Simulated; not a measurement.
# Ti₂H₄: single-point calculation

Ti₂H₄, multiplicity 5, computed with UKS PBE0-D4/def2-TZVP.

The geometry comes from this level: r2SCAN-D4/def2-TZVP.

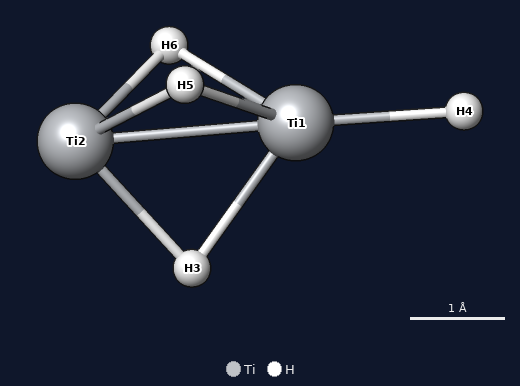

**Figure 1.** The input geometry (ball-and-stick view, seen at a tilt; atoms are numbered from 1 in the order of the input). Sticks mark near contacts. Bond lengths as drawn: H–Ti 1.81 to 1.92 Å and Ti–Ti 2.37 Å.

## Input
```yaml
crystal:
  periodic: [false, false, false]
  atoms:
    - {symbol: Ti, position_ang: [-0.266875, 0.412886, -0.504053]}
    - {symbol: Ti, position_ang: [0.671655, -0.928145, 1.208403]}
    - {symbol: H, position_ang: [0.594597, -1.302289, -0.625429]}
    - {symbol: H, position_ang: [-1.024928, 1.385549, -1.832593]}
    - {symbol: H, position_ang: [1.134591, 0.806200, 0.719294]}
    - {symbol: H, position_ang: [-1.109050, -0.374200, 1.034368]}
basis:
  gaussian: {orbitals: def2-TZVP, initial_orbitals: start.molden}
magnetization: {spin_polarized: true, initial_magnetization: 4}
hamiltonian: {xc: pbe0, dispersion: d4}
output: {orbitals: {seedname: orbitals}}
```

Run on 4 threads of Intel Xeon, 31 GiB of memory available, shared host.

Launch command:
```bash
dft run in.yaml --threads 4 --pin off --events-out ev --progress --plain --max-ram 3916MiB
```

## Output
```
Functional definition: PBE0
  name "PBE0"
  cite "Adamo & Barone, J. Chem. Phys. 110, 6158 (1999) doi:10.1063/1.478522"
  cite "Perdew, Burke & Ernzerhof, Phys. Rev. Lett. 77, 3865 (1996) doi:10.1103/PhysRevLett.77.3865"
  parent pbe
  parameter a = 0.25
  parameter kappa = 0.804
  parameter beta = 0.06672455060314922
  exchange = (1 - a)*pbe_x(kappa = kappa, mu = beta*pi^2/3) + a*exact_x
  correlation = pbe_c(beta = beta)
1108 factors; their error is unknown
mean field evaluation 1: about -46280.1785 eV, gradient 4.0e0 eV
mean field evaluation 2: about -46280.2814 eV, gradient 2.3e-1 eV
mean field evaluation 4: about -46280.4753 eV, gradient 3.2e0 eV
mean field evaluation 8: about -46280.5538 eV, gradient 8.9e-3 eV
mean field evaluation 16: about -46280.5538 eV, gradient 1.2e-5 eV
mean field evaluation 32: about -46280.5188 eV, gradient 2.2e0 eV
mean field evaluation 64: about -46280.3120 eV, gradient 4.8e0 eV
mean field -46280.55380189 eV, -1700.7789821334 hartree, gradient 6.0e-6 eV, S^2 6.012647; 7 other end points of the search recorded, 0 dependent functions left out
reference -46280.55384650 eV, -1700.7789837728 hartree; 26, 22 occupied and 88, 92 virtual orbitals, 1108 factors
Total energy: -46280.67208414 eV, -1700.7833289258 hartree
```

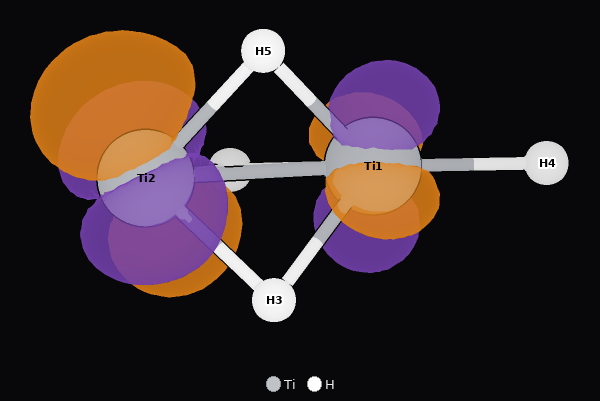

**Figure 2.** The HOMO (α) at ±0.15 Å⁻³ᐟ² (orange and purple are the two phases), seen at a tilt. Its weight (Hirshfeld) is mainly on Ti2 (70 %) and Ti1 (25 %). Its energy is −4.77 eV.

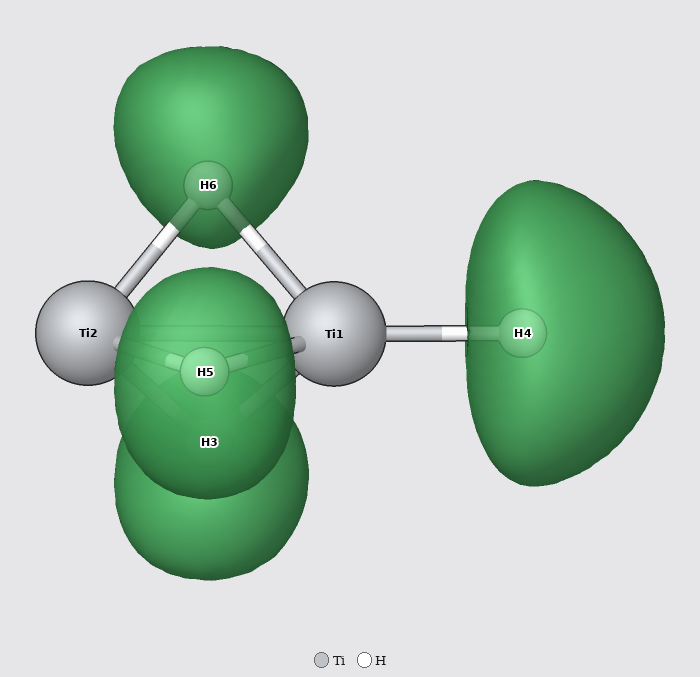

**Figure 3.** Isosurface of the electron localisation function at 0.9 (green), seen from the side. Only the valence region is drawn (cores and ρ < 0.01 e/Å³ removed). The ELF exceeds this value in four regions around hydrogen nuclei. Along the contacts the grid gives the following. Ti–Ti (2.37 Å): the ELF is about 0.15 at the midpoint. Ti–H (1.81 Å): the ELF climbs to about 1 towards the hydrogen, as it does in any bond to H.

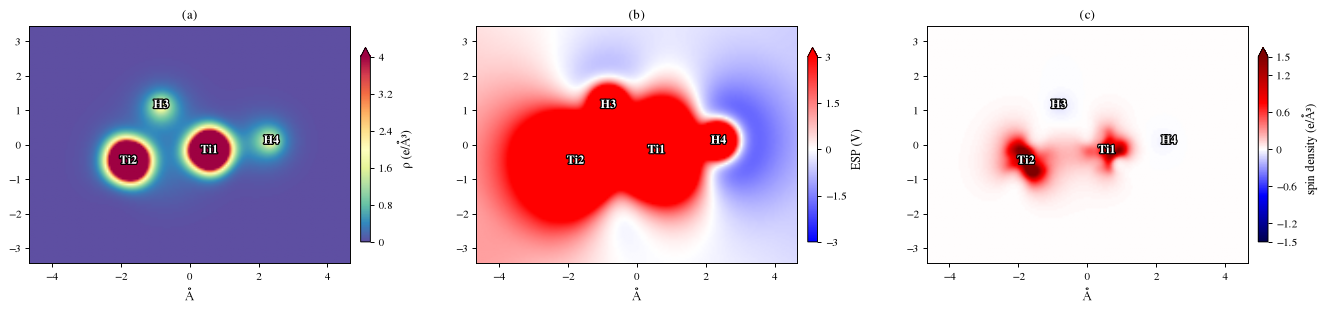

**Figure 4.** (a) total electron density; (b) electrostatic potential; (c) spin density on the plane of atoms Ti1, Ti2 and H3. The section cuts through Ti and H sites. Ti–H (1.81 Å): ρ is about 0.75 e/Å³ halfway, with its minimum of 0.55 e/Å³ about 1.1 Å from Ti. The unpaired spin (4 electrons) lies mostly on Ti2 (about 2.3) and Ti1 (about 1.6), in electrons by Hirshfeld's partition.

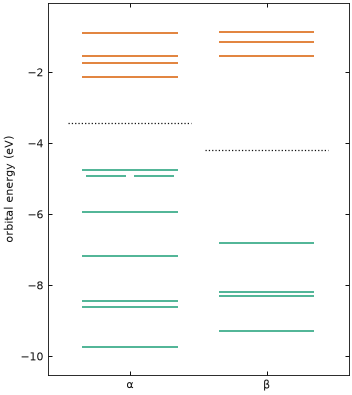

**Figure 5.** Orbital energies near the frontier for α and β spins; the dotted line parts filled from empty levels, and levels within 0.02 eV of each other stand side by side. α: highest filled −4.77 eV, lowest empty −2.13 eV, 2.64 eV apart; β: highest filled −6.83 eV, lowest empty −1.54 eV, 5.29 eV apart.

## Results in brief

```csv
quantity,value
outcome,converged
total energy,−46280.6721 eV
mean-field energy,−46280.5538 eV
dispersion energy,−0.1182 eV
⟨S²⟩,6.013
SCF solution under orbital rotations,stable
HOMO (either spin),−4.77 eV
LUMO (either spin),−2.13 eV
wall time,12 s (CPU time 44 s)
peak memory,0.48 GiB
```
